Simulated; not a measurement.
Run report: C2H5AlSi, single-point calculation

The run: single-point calculation of C2H5AlSi. Method and program: RKS wB97M-V/def2-TZVPP.

The geometry comes from this level: PBE0-D4/def2-TZVP.

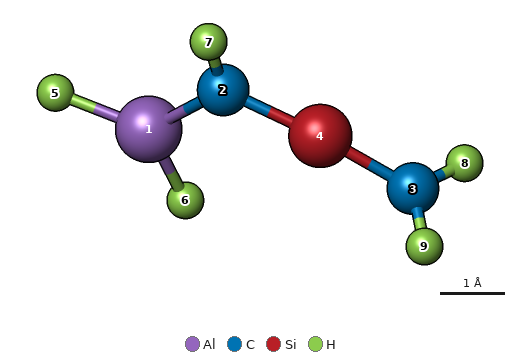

Fig. 1: The input geometry (ball-and-stick view, seen at a tilt; atoms are numbered from 1 in the order of the input). Sticks mark near contacts. Bond lengths as drawn: Al–C 1.90 Å, Al–H 1.59 Å, C–H 1.08 to 1.09 Å and C–Si 1.69 Å.

Results in brief

- outcome: converged
- total energy: −16625.9087 eV
- SCF solution under orbital rotations: stable
- hardware: 2 threads of Arm Neoverse V2, 23 GiB of memory available, shared host
- wall time: 11 s (CPU time 21 s)
- peak memory: 0.49 GiB

Input file
```yaml
crystal:
  periodic: [false, false, false]
  atoms:
    - {symbol: Al, position_ang: [0.239141, 1.942946, -0.909358]}
    - {symbol: C, position_ang: [0.725413, 0.108089, -1.064835]}
    - {symbol: C, position_ang: [-0.625109, -1.748705, 1.407254]}
    - {symbol: Si, position_ang: [0.091606, -0.906128, 0.135979]}
    - {symbol: H, position_ang: [0.743745, 3.026051, -1.951953]}
    - {symbol: H, position_ang: [-0.695623, 2.317604, 0.318357]}
    - {symbol: H, position_ang: [1.353307, -0.320969, -1.839914]}
    - {symbol: H, position_ang: [-1.596816, -2.212512, 1.293745]}
    - {symbol: H, position_ang: [-0.099123, -1.906822, 2.340306]}
basis:
  gaussian: {orbitals: def2-TZVPP}
hamiltonian: {xc: {name: wB97M-V}}
```

Launch command:
```bash
dft run in.yaml --threads 2 --pin off --events-out ev --progress --plain --max-ram 4352MiB
```

Output
```
Functional definition: wB97M-V
  name "wB97M-V"
  cite "Mardirossian & Head-Gordon, J. Chem. Phys. 144, 214110 (2016) doi:10.1063/1.4952647"
  cite "Becke, J. Chem. Phys. 107, 8554 (1997) doi:10.1063/1.475007"
  cite "Vydrov & Van Voorhis, J. Chem. Phys. 133, 244103 (2010) doi:10.1063/1.3521275"
  # Of w^i u^j: cxij and so on, Table III.
  parameter omega = 0.3/bohr
  parameter cx = 0.15
  parameter cx01 = 1.007
  parameter cx10 = 0.259
  parameter css00 = 0.443
  parameter css04 = -1.437
  parameter css10 = -4.535
  parameter css20 = -3.390
  parameter css43 = 4.278
  parameter cos00 = 1.000
  parameter cos10 = 1.358
  parameter cos20 = 2.924
  parameter cos21 = -8.812
  parameter cos60 = -1.390
  parameter cos61 = 9.142
  parameter b = 6.0
  parameter c = 0.01
  gx(w, u) = 1 - cx + cx01*u + cx10*w
  gss(w, u) = css00 + css04*u^4 + css10*w + css20*w^2 + css43*w^4*u^3
  gos(w, u) = cos00 + cos10*w + (cos20 + cos21*u)*w^2 + (cos60 + cos61*u)*w^6
  exchange = spin_sum(e_x_unif_sr(omega)*gx(b97_w, b97_u_x)) + cx*exact_x_sr(omega) + exact_x_lr(omega)
  correlation = spin_sum(e_c_pw_mod_same_spin*gss(b97_w, b97_u_same))
      + integral(e_c_pw_mod_opposite_spin*gos(b97_w_opposite, b97_u_opposite)) + vv10(b, c)
1218 factors; their error is unknown
298 factors; integrals over basis functions are off by at most 1.5e-5 eV
mean field evaluation 1: about -16617.6958 eV, gradient 5.9e1 eV
mean field evaluation 2: about -16618.8075 eV, gradient 5.3e1 eV
mean field evaluation 4: about -16625.8792 eV, gradient 2.2e0 eV
mean field evaluation 8: about -16625.9044 eV, gradient 8.3e-2 eV
mean field evaluation 16: about -16625.9087 eV, gradient 1.0e-4 eV
mean field -16625.90867653 eV, -610.9908744168 hartree, gradient 2.3e-5 eV, S^2 0.000000; 0 other end points of the search recorded, 0 dependent functions left out
reference -16625.90873310 eV, -610.9908764957 hartree; 22, 22 occupied and 194, 194 virtual orbitals, 1218 factors
Total energy: -16625.90873310 eV, -610.9908764957 hartree
```
